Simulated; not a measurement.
**Formation energy and levels of the substitutional impurity Co_Ga in GaN (F-43m)**

Wanted: the transition levels of a substitutional impurity in GaN (F-43m), from a cell of 54 host atoms with 1 Ga taken out and 1 Co put in.

Method: place-levels on r2SCAN runs: charge-transition levels and formation energies with image-charge correction and potential alignment at the atomic sites; PAW set soft_1.

### 1. Set-up

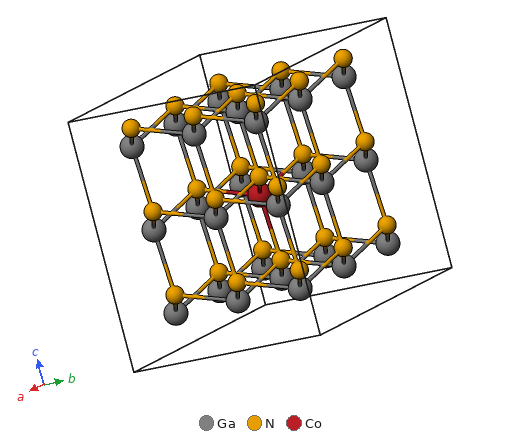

Start, viewed slightly off an axis; gallium grey, nitrogen orange, cobalt red.

The cell holds 54 atoms: 26 Ga, 27 N and 1 Co. Its edges and angles: a = 9.542 Å, b = 9.542 Å, c = 9.542 Å, α = 60.0°, β = 60.0°, γ = 60.0°. It derives from GaN (space group F-43m). Nearest the centre at fractional (0.333, 0.667, 0.667): Co35 at 0.00 Å, N30 at 1.95 Å, N18 at 1.95 Å, N34 at 1.95 Å, N36 at 1.95 Å, Ga33 at 3.18 Å, Ga17 at 3.18 Å, Ga29 at 3.18 Å.

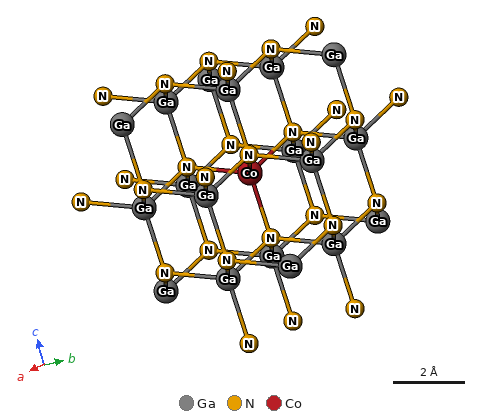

The atoms within 5 Å of the centre.

Coordinates:

```xyz
54
Lattice="0.0000 6.7473 6.7473 6.7473 0.0000 6.7473 6.7473 6.7473 0.0000" Properties=species:S:1:pos:R:3 pbc="T T T"
Ga    0.0000    0.0000    0.0000
N     1.1245    1.1245    1.1245
Ga    2.2491    2.2491    0.0000
N     3.3736    3.3736    1.1245
Ga    4.4982    4.4982    0.0000
N     5.6227    5.6227    1.1245
Ga    2.2491    0.0000    2.2491
N     3.3736    1.1245    3.3736
Ga    4.4982    2.2491    2.2491
N     5.6227    3.3736    3.3736
Ga    6.7473    4.4982    2.2491
N     7.8718    5.6227    3.3736
Ga    4.4982    0.0000    4.4982
N     5.6227    1.1245    5.6227
Ga    6.7473    2.2491    4.4982
N     7.8718    3.3736    5.6227
Ga    8.9964    4.4982    4.4982
N    10.1209    5.6227    5.6227
Ga    0.0000    2.2491    2.2491
N     1.1245    3.3736    3.3736
Ga    2.2491    4.4982    2.2491
N     3.3736    5.6227    3.3736
Ga    4.4982    6.7473    2.2491
N     5.6227    7.8718    3.3736
Ga    2.2491    2.2491    4.4982
N     3.3736    3.3736    5.6227
Ga    4.4982    4.4982    4.4982
N     5.6227    5.6227    5.6227
Ga    6.7473    6.7473    4.4982
N     7.8718    7.8718    5.6227
Ga    4.4982    2.2491    6.7473
N     5.6227    3.3736    7.8718
Ga    6.7473    4.4982    6.7473
N     7.8718    5.6227    7.8718
Co    8.9964    6.7473    6.7473
N    10.1209    7.8718    7.8718
Ga    0.0000    4.4982    4.4982
N     1.1245    5.6227    5.6227
Ga    2.2491    6.7473    4.4982
N     3.3736    7.8718    5.6227
Ga    4.4982    8.9964    4.4982
N     5.6227   10.1209    5.6227
Ga    2.2491    4.4982    6.7473
N     3.3736    5.6227    7.8718
Ga    4.4982    6.7473    6.7473
N     5.6227    7.8718    7.8718
Ga    6.7473    8.9964    6.7473
N     7.8718   10.1209    7.8718
Ga    4.4982    4.4982    8.9964
N     5.6227    5.6227   10.1209
Ga    6.7473    6.7473    8.9964
N     7.8718    7.8718   10.1209
Ga    8.9964    8.9964    8.9964
N    10.1209   10.1209   10.1209
```

Screening for the image-charge correction: ε∞ = 6.00, ε0 = 10.56, computed on the host (DFPT, PBEsol, on the r2SCAN cell), and a cell off the functional's own equilibrium shifts the ionic part.

The cell's shortest repeat is 9.5 Å.

### 2. The runs of each charge state

Levels follow from differences of total energies between charge states, each relaxed by itself.

Each atom starts 0.05 Å or so off its site in a random direction: a symmetric start keeps its symmetry, and would miss off-centre moves and Jahn–Teller distortions. Forces are taken on a 2×2×2 shifted mesh. The cell holds 2 electrons more than the neutral one, with a uniform background that keeps it neutral on the whole.

The sampling was tested on the host first: at the k-points planned (1x1x1 shifted 0.25 0.25 0.25) its energy lies 0.067 eV an atom from the dense-mesh value, so the final energies take a denser sampling.

One of the inputs; charge, spin and start change from state to state.

qm2.relax/input.yaml reads:

```yaml
crystal:
  lattice:
    - [0.0, 6.74729083, 6.74729083]
    - [6.74729083, 0.0, 6.74729083]
    - [6.74729083, 6.74729083, 0.0]
  atoms:
    - { symbol: Ga, position: [0.0, 0.0, 0.0] }
    - { symbol: "N", position: [0.08333333, 0.08333333, 0.08333333] }
    - { symbol: Ga, position: [0.0, 0.0, 0.33333333] }
    - { symbol: "N", position: [0.08333333, 0.08333333, 0.41666667] }
    - { symbol: Ga, position: [0.0, 0.0, 0.66666667] }
    - { symbol: "N", position: [0.08333333, 0.08333333, 0.75] }
    - { symbol: Ga, position: [0.0, 0.33333333, 0.0] }
    - { symbol: "N", position: [0.08333333, 0.41666667, 0.08333333] }
    - { symbol: Ga, position: [0.0, 0.33333333, 0.33333333] }
    - { symbol: "N", position: [0.08333333, 0.41666667, 0.41666667] }
    - { symbol: Ga, position: [0.0, 0.33333333, 0.66666667] }
    - { symbol: "N", position: [0.08333333, 0.41666667, 0.75] }
    - { symbol: Ga, position: [0.0, 0.66666667, 0.0] }
    - { symbol: "N", position: [0.08333333, 0.75, 0.08333333] }
    - { symbol: Ga, position: [0.0, 0.66666667, 0.33333333] }
    - { symbol: "N", position: [0.08333333, 0.75, 0.41666667] }
    - { symbol: Ga, position: [0.0, 0.66666667, 0.66666667] }
    - { symbol: "N", position: [0.08333333, 0.75, 0.75] }
    - { symbol: Ga, position: [0.33333333, 0.0, 0.0] }
    - { symbol: "N", position: [0.41666667, 0.08333333, 0.08333333] }
    - { symbol: Ga, position: [0.33333333, 0.0, 0.33333333] }
    - { symbol: "N", position: [0.41666667, 0.08333333, 0.41666667] }
    - { symbol: Ga, position: [0.33333333, 0.0, 0.66666667] }
    - { symbol: "N", position: [0.41666667, 0.08333333, 0.75] }
    - { symbol: Ga, position: [0.33333333, 0.33333333, 0.0] }
    - { symbol: "N", position: [0.41666667, 0.41666667, 0.08333333] }
    - { symbol: Ga, position: [0.33333333, 0.33333333, 0.33333333] }
    - { symbol: "N", position: [0.41666667, 0.41666667, 0.41666667] }
    - { symbol: Ga, position: [0.33333333, 0.33333333, 0.66666667] }
    - { symbol: "N", position: [0.41666667, 0.41666667, 0.75] }
    - { symbol: Ga, position: [0.33333333, 0.66666667, 0.0] }
    - { symbol: "N", position: [0.41666667, 0.75, 0.08333333] }
    - { symbol: Ga, position: [0.33333333, 0.66666667, 0.33333333] }
    - { symbol: "N", position: [0.41666667, 0.75, 0.41666667] }
    - { symbol: Co, position: [0.33333333, 0.66666667, 0.66666667] }
    - { symbol: "N", position: [0.41666667, 0.75, 0.75] }
    - { symbol: Ga, position: [0.66666667, 0.0, 0.0] }
    - { symbol: "N", position: [0.75, 0.08333333, 0.08333333] }
    - { symbol: Ga, position: [0.66666667, 0.0, 0.33333333] }
    - { symbol: "N", position: [0.75, 0.08333333, 0.41666667] }
    - { symbol: Ga, position: [0.66666667, 0.0, 0.66666667] }
    - { symbol: "N", position: [0.75, 0.08333333, 0.75] }
    - { symbol: Ga, position: [0.66666667, 0.33333333, 0.0] }
    - { symbol: "N", position: [0.75, 0.41666667, 0.08333333] }
    - { symbol: Ga, position: [0.66666667, 0.33333333, 0.33333333] }
    - { symbol: "N", position: [0.75, 0.41666667, 0.41666667] }
    - { symbol: Ga, position: [0.66666667, 0.33333333, 0.66666667] }
    - { symbol: "N", position: [0.75, 0.41666667, 0.75] }
    - { symbol: Ga, position: [0.66666667, 0.66666667, 0.0] }
    - { symbol: "N", position: [0.75, 0.75, 0.08333333] }
    - { symbol: Ga, position: [0.66666667, 0.66666667, 0.33333333] }
    - { symbol: "N", position: [0.75, 0.75, 0.41666667] }
    - { symbol: Ga, position: [0.66666667, 0.66666667, 0.66666667] }
    - { symbol: "N", position: [0.75, 0.75, 0.75] }
  host:
    repeats: [3, 3, 3]
    atoms:
      - { symbol: Ga, position: [0.0, 0.0, 0.0] }
      - { symbol: "N", position: [0.25, 0.25, 0.25] }
total_charge: -2
basis:
  ecutwfc: 500
  xc_grid: 2
hamiltonian:
  xc: r2scan
  pseudopotentials: { kind: paw, paw: { folder: soft_1 } }
kpoints:
  mp_grid: { grid: [2, 2, 2], shift: [0.5, 0.5, 0.5] }
scf:
  occupations: { method: fixed }
  max_iter: 80
output:
  forces: true
  charged_corrections:
    epsilon: 6.0
    static_epsilon: 10.56
    defect_position: [0.333333, 0.666667, 0.666667]
relax:
  f_tol: 0.02
  max_steps: 80
  random_displacement: { amplitude: 0.05, seed: 3024 }
checkpoint:
  write: "../qm2.relax.run"
  compress: false
  write_wavefunctions: true
  write_every: 100000
```

The run is started by

```
$ dft run input.yaml --threads 4 --pin off --max-ram 15073MiB --backend cpu --events-out ev --progress --plain --runs-dir out
```

The run of this state that the levels use, under r2SCAN:

qm2.point/input.yaml reads:

```yaml
crystal:
  checkpoint: "../qm2.relax.run"
  host: checkpoint
total_charge: -2
basis:
  ecutwfc: 500
  xc_grid: 2
hamiltonian:
  xc: r2scan
  pseudopotentials: { kind: paw, paw: { folder: soft_1 } }
kpoints:
  mp_grid: { grid: [2, 2, 2], shift: [0.5, 0.5, 0.5] }
scf:
  occupations: { method: fixed }
  max_iter: 80
output:
  forces: true
  eigenvalues: true
  charged_corrections:
    epsilon: 6.0
    static_epsilon: 10.56
    defect_position: [0.333333, 0.666667, 0.666667]
  eigenstates: { localisation: true }
  populations: true
checkpoint:
  read: "../qm2.relax.run"
  write: "../qm2.point.run"
  compress: false
  write_wavefunctions: false
  write_every: 100000
```

Relaxations under r2SCAN at a 2×2×2 shifted mesh; times on 4 threads of Arm Neoverse V1, shared host:

```
charge  moment (μB)  occupations    outcome  steps  largest displacement against the far atoms (Å)     time
    −2            0        fixed  converged     10                                            0.15   14 min
    −2            2        fixed  converged      7                                            0.10   22 min
    −1            1        fixed  converged      6                                            0.05   24 min
    −1            3        fixed  converged      4                                            0.05   12 min
     0            0        fixed  converged      5                                            0.05  6.1 min
     0            4        fixed  converged      5                                            0.02   15 min
     0            2        fixed  converged      9                                            0.03   35 min
    +1            1        fixed  converged      6                                            0.07   18 min
    +1            5        fixed  converged      5                                            0.04   12 min
    +1            3        fixed  converged      7                                            0.04   19 min
```

Single points under r2SCAN at a 2×2×2 shifted mesh; times on 4 threads of Arm Neoverse V1, shared host:

| charge | moment (μB) | occupations | outcome | time |
| --- | --- | --- | --- | --- |
| −2 | 0 | fixed | converged | 68 s |
| −2 | 2 | fixed | converged | 1.9 min |
| −1 | 1 | fixed | converged | 2.4 min |
| −1 | 3 | fixed | converged | 2.4 min |
| 0 | 0 | fixed | converged | 57 s |
| 0 | 4 | fixed | converged | 2.8 min |
| 0 | 2 | fixed | converged | 2.1 min |
| +1 | 1 | fixed | converged | 2.1 min |
| +1 | 5 | fixed | converged | 2 min |
| +1 | 3 | fixed | converged | 2 min |

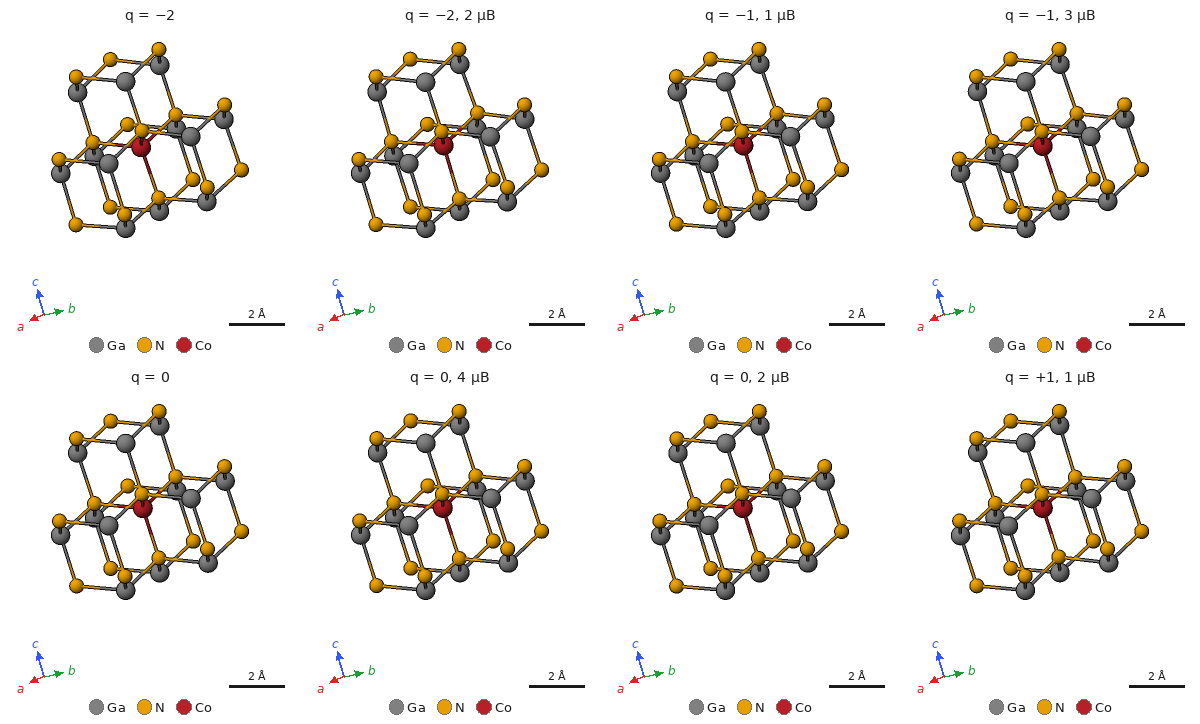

The structures near the centre after relaxation with r2SCAN, by charge.

Distances (Å) from Co35 to the nearest atoms after relaxation with r2SCAN:

| charge | moment (μB) | 1. | 2. | 3. | 4. | 5. | 6. |
| --- | --- | --- | --- | --- | --- | --- | --- |
| −2 | 0 | N 1.95 | N 1.99 | N 1.99 | N 2.06 | Ga 3.01 | Ga 3.08 |
| −2 | 2 | N 1.98 | N 2.04 | N 2.04 | N 2.04 | Ga 3.11 | Ga 3.11 |
| −1 | 1 | N 1.96 | N 2.00 | N 2.00 | N 2.00 | Ga 3.13 | Ga 3.13 |
| −1 | 3 | N 2.00 | N 2.00 | N 2.00 | N 2.00 | Ga 3.16 | Ga 3.17 |
| 0 | 0 | N 1.91 | N 1.91 | N 1.91 | N 1.92 | Ga 3.16 | Ga 3.16 |
| 0 | 4 | N 1.95 | N 1.95 | N 1.95 | N 1.95 | Ga 3.17 | Ga 3.17 |
| 0 | 2 | N 1.93 | N 1.93 | N 1.95 | N 1.95 | Ga 3.16 | Ga 3.16 |
| +1 | 1 | N 1.88 | N 1.88 | N 1.88 | N 1.89 | Ga 3.18 | Ga 3.18 |
| +1 | 5 | N 1.91 | N 1.91 | N 1.91 | N 1.91 | Ga 3.19 | Ga 3.19 |
| +1 | 3 | N 1.91 | N 1.91 | N 1.91 | N 1.92 | Ga 3.18 | Ga 3.18 |

[end of part 1 of 2]

[Logs are printed without paths, hosts, clocks, repeated set-up lines and the standing remarks that a program may print on its own settings, such as how far it seeks lower states.]

[Hosts, paths, dates, database ids (printed as entryN), source tags and the programs' standing remarks are cut or masked in the printed files.]

[Where a table of states has a column of steps, it counts the stored structures, which are thinned; the runs took as many ionic steps or more.]

[A defect's name tells the site on which it was built; relaxed atoms can leave that site.]

[For some hosts the program warned that the k-mesh of the response run may be too coarse for force constants and the static dielectric constant; such warnings are not shown here.]
